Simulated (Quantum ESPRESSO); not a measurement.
# HfO2 (Fm-3m): a volume series of phonon spectra, part 5 of 8

Wanted: mode Grüneisen parameters of HfO2 and a free-energy fit over volumes.

Quantum ESPRESSO 7.5; DFT PBE+D3(BJ), scalar-relativistic, plane waves, GBRV ultrasoft pseudopotentials.

So far. Step 4 (Ground state at this cell): On a basis chosen for the relaxed cell the pressure is 0.050 GPa, small enough for phonons. Step 6 (Born charges and dielectric tensor): The Born charges sum to zero within 8.2e-4 e; the rest is removed before use. Acoustic frequencies in this log differ from zero by the error of the sum rule, which ph.x does not impose.

## Step 7: Forces on a displaced cell

System of this step: HfO2. Symmetry: Imm2, No. 44, orthorhombic system. The conventional cell has a = 7.152 Å, b = 10.115 Å, c = 7.152 Å, α = 90.00°, β = 90.00°, γ = 90.00°. Nearest to Hf lie 8 O at 2.17 to 2.21 Å. Hf has 8 O at 2.19 Å nearest. Nearest to Hf lie 8 O at 2.19 Å. Nearest to O lie 4 Hf at 2.17 to 2.19 Å. Farther neighbours and most contacts between anions are not listed.

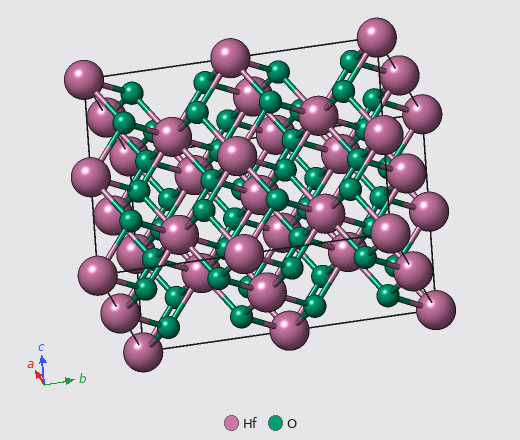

The cell of this step (hafnium pink, oxygen teal). Some periodic images of atoms are drawn too.

Contents of disp-00001.in:

```
&control
   calculation = 'scf'
   prefix = 'x'
   outdir = './tmp'
   pseudo_dir = './pseudo'
   tprnfor = .true.
   disk_io = 'none'
/
&system
   ibrav = 0
   nat = 24
   ntyp = 2
   ecutwfc = 45.0
   ecutrho = 270.0
   occupations = 'fixed'
   nbnd = 98
   vdw_corr = 'grimme-d3'
   dftd3_version = 4
   dftd3_threebody = .false.
/
&electrons
   conv_thr = 1.0d-11
   mixing_beta = 0.7
   electron_maxstep = 100
/
ATOMIC_SPECIES
 Hf    178.4900  Hf.upf
 O      15.9990  O.upf
CELL_PARAMETERS angstrom
     0.000000000    5.057376098    5.057376098
     5.057376098    0.000000000    5.057376098
     5.057376098    5.057376098    0.000000000
ATOMIC_POSITIONS crystal
 Hf     0.002796339   0.000000000   0.000000000
 Hf     0.500000000   0.000000000   0.000000000
 Hf     0.000000000   0.500000000   0.000000000
 Hf     0.500000000   0.500000000   0.000000000
 Hf     0.000000000   0.000000000   0.500000000
 Hf     0.500000000   0.000000000   0.500000000
 Hf     0.000000000   0.500000000   0.500000000
 Hf     0.500000000   0.500000000   0.500000000
 O      0.125000000   0.125000000   0.125000000
 O      0.625000000   0.125000000   0.125000000
 O      0.125000000   0.625000000   0.125000000
 O      0.625000000   0.625000000   0.125000000
 O      0.125000000   0.125000000   0.625000000
 O      0.625000000   0.125000000   0.625000000
 O      0.125000000   0.625000000   0.625000000
 O      0.625000000   0.625000000   0.625000000
 O      0.375000000   0.375000000   0.375000000
 O      0.875000000   0.375000000   0.375000000
 O      0.375000000   0.875000000   0.375000000
 O      0.875000000   0.875000000   0.375000000
 O      0.375000000   0.375000000   0.875000000
 O      0.875000000   0.375000000   0.875000000
 O      0.375000000   0.875000000   0.875000000
 O      0.875000000   0.875000000   0.875000000
K_POINTS automatic
 3 3 3 0 0 0
```

Launch:

```
OMP_NUM_THREADS=1 mpirun -n 4 pw.x -nk 4 -in disp-00001.in > disp-00001.out
```

The log of the run:

```text
[banner, memory and clock lines left out]
Program PWSCF v.7.5

     Message from routine setup:
     using ibrav=0 with symmetry is DISCOURAGED, use correct ibrav instead

     G-vector sticks info

     bravais-lattice index     =            0
     lattice parameter (alat)  =      13.5157  a.u.
     unit-cell volume          =    1745.8316 (a.u.)^3
     number of atoms/cell      =           24
     number of atomic types    =            2
     number of electrons       =       192.00
     number of Kohn-Sham states=           98
     kinetic-energy cutoff     =      45.0000  Ry
     charge density cutoff     =     270.0000  Ry
     scf convergence threshold =      1.0E-11
     mixing beta               =       0.7000
     number of iterations used =            8  plain     mixing
     Exchange-correlation= SLA  PW   PBE  PBE
                           (   1   4   3   4   0   0   0)

     celldm(1)=  13.515718  celldm(2)=   0.000000  celldm(3)=   0.000000
     celldm(4)=   0.000000  celldm(5)=   0.000000  celldm(6)=   0.000000

     crystal axes: (cart. coord. in units of alat)
               a(1) = (   0.000000   0.707107   0.707107 )
               a(2) = (   0.707107   0.000000   0.707107 )
               a(3) = (   0.707107   0.707107   0.000000 )

     reciprocal axes: (cart. coord. in units 2 pi/alat)
               b(1) = ( -0.707107  0.707107  0.707107 )
               b(2) = (  0.707107 -0.707107  0.707107 )
               b(3) = (  0.707107  0.707107 -0.707107 )

     PseudoPot. # 1 for Hf read from file:
     ./pseudo/Hf.upf
     Pseudo is Ultrasoft + core correction, Zval = 12.0
     Using radial grid of  921 points,  8 beta functions with:
                l(1) =   0
                l(2) =   0
                l(3) =   0
                l(4) =   1
                l(5) =   1
                l(6) =   2
                l(7) =   2
                l(8) =   3
     Q(r) pseudized with  6 coefficients,  rinner =    1.200   1.200   1.200
                                                       1.200   1.200   1.200
                                                       1.200

     PseudoPot. # 2 for O  read from file:
     ./pseudo/O.upf
     Pseudo is Ultrasoft + core correction, Zval =  6.0
     Using radial grid of  737 points,  5 beta functions with:
                l(1) =   0
                l(2) =   0
                l(3) =   1
                l(4) =   1
                l(5) =   2
     Q(r) pseudized with  8 coefficients,  rinner =    0.900   0.900   0.900
                                                       0.900   0.900

     atomic species   valence    mass     pseudopotential
     Hf               12.00   178.49000     Hf( 1.00)
     O                 6.00    15.99900     O ( 1.00)

      4 Sym. Ops. (no inversion) found

   Cartesian axes

     site n.     atom                  positions (alat units)
         1        Hf     tau(   1) = (   0.0000000   0.0019773   0.0019773  )
         2        Hf     tau(   2) = (   0.0000000   0.3535534   0.3535534  )
         3        Hf     tau(   3) = (   0.3535534   0.0000000   0.3535534  )
         4        Hf     tau(   4) = (   0.3535534   0.3535534   0.7071068  )
         5        Hf     tau(   5) = (   0.3535534   0.3535534   0.0000000  )
         6        Hf     tau(   6) = (   0.3535534   0.7071068   0.3535534  )
         7        Hf     tau(   7) = (   0.7071068   0.3535534   0.3535534  )
         8        Hf     tau(   8) = (   0.7071068   0.7071068   0.7071068  )
         9        O      tau(   9) = (   0.1767767   0.1767767   0.1767767  )
        10        O      tau(  10) = (   0.1767767   0.5303301   0.5303301  )
        11        O      tau(  11) = (   0.5303301   0.1767767   0.5303301  )
        12        O      tau(  12) = (   0.5303301   0.5303301   0.8838835  )
        13        O      tau(  13) = (   0.5303301   0.5303301   0.1767767  )
        14        O      tau(  14) = (   0.5303301   0.8838835   0.5303301  )
        15        O      tau(  15) = (   0.8838835   0.5303301   0.5303301  )
        16        O      tau(  16) = (   0.8838835   0.8838835   0.8838835  )
        17        O      tau(  17) = (   0.5303301   0.5303301   0.5303301  )
        18        O      tau(  18) = (   0.5303301   0.8838835   0.8838835  )
        19        O      tau(  19) = (   0.8838835   0.5303301   0.8838835  )
        20        O      tau(  20) = (   0.8838835   0.8838835   1.2374369  )
        21        O      tau(  21) = (   0.8838835   0.8838835   0.5303301  )
        22        O      tau(  22) = (   0.8838835   1.2374369   0.8838835  )
        23        O      tau(  23) = (   1.2374369   0.8838835   0.8838835  )
        24        O      tau(  24) = (   1.2374369   1.2374369   1.2374369  )

     DFT-D3 Dispersion Correction (no 3-body):
       Reference C6 values for interpolation:

         atom   Coordination number   C6
         O          0.000            31.01
         O          0.993            25.63
         O          1.989            20.74
         Hf         0.000          2882.48
         Hf         1.925          1560.77
         Hf         3.884           841.95

       Values used:

         atom   Coordination number  R0_AB[au]  C6      C8
         Hf        14.995            4.011    841.95 170130.07
         Hf        14.996            4.011    841.95 170130.07
         Hf        14.996            4.011    841.95 170130.07
         Hf        14.996            4.011    841.95 170130.07
         Hf        14.996            4.011    841.95 170130.07
         Hf        14.996            4.011    841.95 170130.07
         Hf        14.996            4.011    841.95 170130.07
         Hf        14.997            4.011    841.95 170130.07
         O          3.961            2.345     20.74    418.58
         O          3.953            2.345     20.74    418.58
         O          3.957            2.345     20.74    418.58
         O          3.957            2.345     20.74    418.58
         O          3.957            2.345     20.74    418.58
         O          3.957            2.345     20.74    418.58
         O          3.957            2.345     20.74    418.58
         O          3.957            2.345     20.74    418.58
         O          3.957            2.345     20.74    418.58
         O          3.957            2.345     20.74    418.58
         O          3.957            2.345     20.74    418.58
         O          3.957            2.345     20.74    418.58
         O          3.957            2.345     20.74    418.58
         O          3.957            2.345     20.74    418.58
         O          3.961            2.345     20.74    418.58
[...]
estimated scf accuracy    <       0.00000412 Ry

     iteration # 10     ecut=    45.00 Ry     beta= 0.70
     Davidson diagonalization with overlap
     ethr =  2.15E-09,  avg # of iterations =  3.6

     negative rho (up, down):  9.374E-01 0.000E+00

     total energy              =   -1792.66504249 Ry
     estimated scf accuracy    <       0.00000538 Ry

     iteration # 11     ecut=    45.00 Ry     beta= 0.70
     Davidson diagonalization with overlap
     ethr =  2.15E-09,  avg # of iterations =  1.2

     negative rho (up, down):  9.375E-01 0.000E+00

     total energy              =   -1792.66504150 Ry
     estimated scf accuracy    <       0.00000297 Ry

     iteration # 12     ecut=    45.00 Ry     beta= 0.70
     Davidson diagonalization with overlap
     ethr =  1.55E-09,  avg # of iterations =  2.1

     negative rho (up, down):  9.375E-01 0.000E+00

     total energy              =   -1792.66504178 Ry
     estimated scf accuracy    <       0.00000030 Ry

     iteration # 13     ecut=    45.00 Ry     beta= 0.70
     Davidson diagonalization with overlap
     ethr =  1.57E-10,  avg # of iterations =  4.4

     negative rho (up, down):  9.375E-01 0.000E+00

     total energy              =   -1792.66504189 Ry
     estimated scf accuracy    <       0.00000005 Ry

     iteration # 14     ecut=    45.00 Ry     beta= 0.70
     Davidson diagonalization with overlap
     ethr =  2.68E-11,  avg # of iterations =  3.8

     negative rho (up, down):  9.375E-01 0.000E+00

     total energy              =   -1792.66504190 Ry
     estimated scf accuracy    <          2.6E-09 Ry

     iteration # 15     ecut=    45.00 Ry     beta= 0.70
     Davidson diagonalization with overlap
     ethr =  1.34E-12,  avg # of iterations =  5.0

     negative rho (up, down):  9.375E-01 0.000E+00

     total energy              =   -1792.66504190 Ry
     estimated scf accuracy    <          6.2E-09 Ry

     iteration # 16     ecut=    45.00 Ry     beta= 0.70
     Davidson diagonalization with overlap
     ethr =  1.34E-12,  avg # of iterations =  2.9

     negative rho (up, down):  9.375E-01 0.000E+00

     total energy              =   -1792.66504190 Ry
     estimated scf accuracy    <          1.0E-09 Ry

     iteration # 17     ecut=    45.00 Ry     beta= 0.70
     Davidson diagonalization with overlap
     ethr =  5.41E-13,  avg # of iterations =  4.0

     negative rho (up, down):  9.375E-01 0.000E+00

     total energy              =   -1792.66504190 Ry
     estimated scf accuracy    <          3.3E-11 Ry

     iteration # 18     ecut=    45.00 Ry     beta= 0.70
     Davidson diagonalization with overlap
     ethr =  1.00E-13,  avg # of iterations =  3.9

     negative rho (up, down):  9.375E-01 0.000E+00

     End of self-consistent calculation

          k = 0.0000 0.0000 0.0000 (  8873 PWs)   bands (ev):

   -48.4536 -48.4389 -48.4389 -48.4389 -48.4385 -48.4340 -48.4340 -48.4337
   -17.4396 -17.4395 -17.4393 -17.4134 -17.4133 -17.4132 -17.4131 -17.0877
   -17.0877 -17.0877 -17.0876 -17.0876 -17.0875 -17.0105 -17.0105 -17.0105
   -17.0105 -17.0105 -17.0104 -17.0103 -17.0102 -16.9581 -16.9581 -16.9581
    -6.1499  -4.9138  -4.9137  -4.9121  -4.9121  -4.3973  -4.3958  -4.3944
    -3.9429  -3.9418  -3.9415  -3.7738  -3.7738  -3.7727  -3.7722  -3.0676
     6.0698   6.0699   6.0701   7.1982   7.1983   7.1985   8.2428   8.2429
     8.2429   8.2436   8.2436   8.2441   8.2443   8.2443   9.1057   9.1060
     9.1061   9.1063   9.1064   9.1066   9.5308   9.5322   9.5323   9.5326
     9.8436   9.8436   9.8440   9.8441  10.7450  10.7457  10.7457  10.7459
    10.7462  10.7462  10.7463  10.7465  11.0479  11.0479  11.0480  11.0481
    11.0483  11.0486  11.9734  11.9738  11.9741  12.5856  12.5857  12.5864
    16.4457  16.4461

          k = 0.2357 0.2357-0.2357 (  8916 PWs)   bands (ev):

   -48.4499 -48.4425 -48.4377 -48.4377 -48.4374 -48.4353 -48.4353 -48.4349
   -17.3785 -17.3783 -17.3782 -17.3698 -17.3694 -17.3693 -17.3058 -17.1296
   -17.1282 -17.1268 -17.0866 -17.0855 -17.0842 -17.0785 -17.0687 -17.0685
   -17.0684 -17.0300 -17.0299 -17.0299 -16.9974 -16.9974 -16.9713 -16.9712
[...]
16.8817  16.8897

          k = 0.4714 0.0000-0.0000 (  8972 PWs)   bands (ev):

[...]
16.8957  17.1191

          k =-0.0000-0.4714 0.4714 (  8868 PWs)   bands (ev):

[...]
17.0247  17.0320

          k = 0.2357 0.2357 0.2357 (  8916 PWs)   bands (ev):

[...]
16.8850  16.8911

          k =-0.0000 0.4714 0.0000 (  8972 PWs)   bands (ev):

[...]
16.8953  17.1180

          k =-0.4714-0.0000-0.4714 (  8868 PWs)   bands (ev):

[...]
17.0325  17.1867

          k = 0.0000 0.4714 0.4714 (  8868 PWs)   bands (ev):

[...]
-5.2967  -5.0364  -5.0357  -4.5083  -4.5021  -4.3573  -4.3545  -4.3499
    -4.1190  -4.0940  -4.0677  -4.0655  -4.0454  -3.8391  -3.8389  -3.6849
     7.1419   7.5632   7.5690   7.5875   7.5908   7.6030   7.6587   7.6606
     7.9023   7.9031   7.9530   7.9559   7.9901   8.0815   8.0818   8.4012
     8.8118   8.8124   8.8490   8.8512   9.0040   9.3388   9.4365   9.4375
     9.6576   9.6606   9.8684  10.0308  10.1823  10.1826  10.5335  10.5994
    10.6016  11.0054  11.0064  11.3483  11.3534  11.3552  11.4756  11.4792
    11.5981  11.5998  11.7029  11.7070  11.8047  11.8052  11.9420  12.0138
    17.0328  17.1834

     highest occupied, lowest unoccupied level (ev):    12.5864   16.4457

!    total energy              =   -1792.66504190 Ry
     estimated scf accuracy    <          2.4E-12 Ry

     The total energy is the sum of the following terms:
     one-electron contribution =    -199.79168160 Ry
     hartree contribution      =     220.29168058 Ry
     xc contribution           =    -724.75580350 Ry
     ewald contribution        =   -1087.98335162 Ry
     DFT-D3 Dispersion         =      -0.42588576 Ry

     convergence has been achieved in  18 iterations

     negative rho (up, down):  9.375E-01 0.000E+00

     Forces acting on atoms (cartesian axes, Ry/au):

     atom    1 type  1   force =     0.00000000   -0.00832060   -0.00832060
     atom    2 type  1   force =     0.00000000    0.00501816    0.00501816
     atom    3 type  1   force =     0.00245589   -0.00247888    0.00256154
     atom    4 type  1   force =    -0.00245589    0.00256154   -0.00247888
     atom    5 type  1   force =     0.00245589    0.00256154   -0.00247888
     atom    6 type  1   force =    -0.00245589   -0.00247888    0.00256154
     atom    7 type  1   force =     0.00000000    0.00010566    0.00010566
     atom    8 type  1   force =     0.00000000   -0.00021700   -0.00021700
     atom    9 type  2   force =    -0.00031768    0.00054379    0.00054379
     atom   10 type  2   force =     0.00048840    0.00034981    0.00034981
     atom   11 type  2   force =     0.00000677    0.00083923    0.00086270
     atom   12 type  2   force =     0.00000717   -0.00054427   -0.00053953
     atom   13 type  2   force =     0.00000677    0.00086270    0.00083923
     atom   14 type  2   force =     0.00000717   -0.00053953   -0.00054427
     atom   15 type  2   force =    -0.00059437    0.00006112    0.00006112
     atom   16 type  2   force =     0.00060189    0.00005136    0.00005136
     atom   17 type  2   force =     0.00059437    0.00006112    0.00006112
     atom   18 type  2   force =    -0.00060189    0.00005136    0.00005136
     atom   19 type  2   force =    -0.00000717   -0.00054427   -0.00053953
     atom   20 type  2   force =    -0.00000677    0.00083923    0.00086270
     atom   21 type  2   force =    -0.00000717   -0.00053953   -0.00054427
     atom   22 type  2   force =    -0.00000677    0.00086270    0.00083923
     atom   23 type  2   force =     0.00031768    0.00054379    0.00054379
     atom   24 type  2   force =    -0.00048840    0.00034981    0.00034981

     Total force =     0.016609     Total SCF correction =     0.000004
     Message from routine punch:
     Nothing written, as per user request (disk_io='none')
```

Run time: 2.5 min. Hardware: 4 MPI ranks of Arm Neoverse V1, shared host.

Numbers from this step:

- gap on the k-mesh: 3.859 eV

Force by atom:

| atom | x (eV/Å) | y (eV/Å) | z (eV/Å) | size |
| --- | --- | --- | --- | --- |
| Hf1 | 0.000 | -0.214 | -0.214 | 0.303 |
| Hf2 | 0.000 | 0.129 | 0.129 | 0.182 |
| Hf3 | 0.063 | -0.064 | 0.066 | 0.111 |
| Hf4 | -0.063 | 0.066 | -0.064 | 0.111 |
| Hf5 | 0.063 | 0.066 | -0.064 | 0.111 |
| Hf6 | -0.063 | -0.064 | 0.066 | 0.111 |
| Hf7 | 0.000 | 0.003 | 0.003 | 0.004 |
| Hf8 | 0.000 | -0.006 | -0.006 | 0.008 |
| O9 | -0.008 | 0.014 | 0.014 | 0.021 |
| O10 | 0.013 | 0.009 | 0.009 | 0.018 |
| O11 | 0.000 | 0.022 | 0.022 | 0.031 |
| O12 | 0.000 | -0.014 | -0.014 | 0.020 |
| O13 | 0.000 | 0.022 | 0.022 | 0.031 |
| O14 | 0.000 | -0.014 | -0.014 | 0.020 |
| O15 | -0.015 | 0.002 | 0.002 | 0.015 |
| O16 | 0.015 | 0.001 | 0.001 | 0.016 |
| O17 | 0.015 | 0.002 | 0.002 | 0.015 |
| O18 | -0.015 | 0.001 | 0.001 | 0.016 |
| O19 | 0.000 | -0.014 | -0.014 | 0.020 |
| O20 | 0.000 | 0.022 | 0.022 | 0.031 |
| O21 | 0.000 | -0.014 | -0.014 | 0.020 |
| O22 | 0.000 | 0.022 | 0.022 | 0.031 |
| O23 | 0.008 | 0.014 | 0.014 | 0.021 |
| O24 | -0.013 | 0.009 | 0.009 | 0.018 |

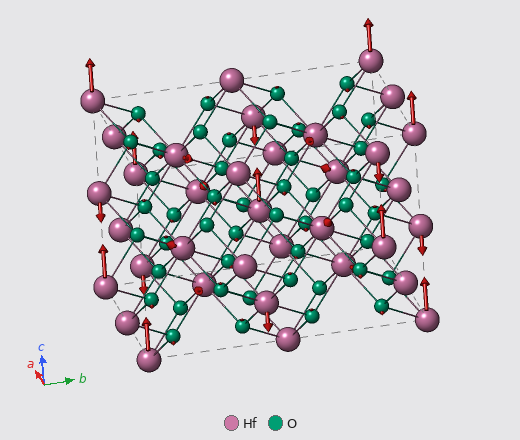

Force as arrows, the longest 0.303 eV/Å. Some periodic images of atoms are drawn too.

At this level the gap is 3.86 eV on the k-mesh of the self-consistent run, which can miss the band edges.

## Step 8: A displaced supercell

One atom (for the harmonic constants) or a pair of atoms (for the cubic ones) is moved by a few hundredths of an ångström; the forces on all atoms give a column of force constants. The threshold is tight because the forces are small.

disp-00002.in, as its differences from disp-00001.in of step 7:

```diff
@@ -33,3 +33,3 @@
 ATOMIC_POSITIONS crystal
- Hf     0.002796339   0.000000000   0.000000000
+ Hf     0.000000000   0.000000000   0.000000000
  Hf     0.500000000   0.000000000   0.000000000
@@ -41,3 +41,3 @@
  Hf     0.500000000   0.500000000   0.500000000
- O      0.125000000   0.125000000   0.125000000
+ O      0.127796339   0.125000000   0.125000000
  O      0.625000000   0.125000000   0.125000000
```

Launch:

```
OMP_NUM_THREADS=1 mpirun -n 4 pw.x -nk 4 -in disp-00002.in > disp-00002.out
```

The log of the run:

```text
[banner, memory and clock lines left out]
Program PWSCF v.7.5

     Message from routine setup:
     using ibrav=0 with symmetry is DISCOURAGED, use correct ibrav instead

     G-vector sticks info

     bravais-lattice index     =            0
     lattice parameter (alat)  =      13.5157  a.u.
     unit-cell volume          =    1745.8316 (a.u.)^3
     number of atoms/cell      =           24
     number of atomic types    =            2
     number of electrons       =       192.00
[...]
atom    1 type  1   force =    -0.00051111    0.00035551    0.00035551
     atom    2 type  1   force =     0.00029593    0.00053579    0.00053579
     atom    3 type  1   force =     0.00000799    0.00083782    0.00086326
[...]
atom   23 type  2   force =     0.00001615   -0.00049768   -0.00049768
     atom   24 type  2   force =    -0.00002505    0.00155816    0.00155816

     Total force =     0.012190     Total SCF correction =     0.000002
     Message from routine punch:
     Nothing written, as per user request (disk_io='none')
[key lines of the parts left out:]
!    total energy              =   -1792.66506911 Ry
convergence has been achieved in  19 iterations
```

Elapsed: 3.7 min, on 4 MPI ranks.

(Part 5 of 8 ends here.)

[Logs are printed without paths, hosts, clocks, repeated set-up lines and the standing remarks that a program may print on its own settings, such as how far it seeks lower states.]

[Hosts, paths, dates, database ids (printed as entryN), source tags and the programs' standing remarks are cut or masked in the printed files.]

[A step with changed settings may run another functional than the one named; its input shows which.]

[Pressures of single members of a volume series are the stress at the run's cutoff; with an incomplete basis they can lie off −dE/dV of the same runs, and they are not shown converged.]
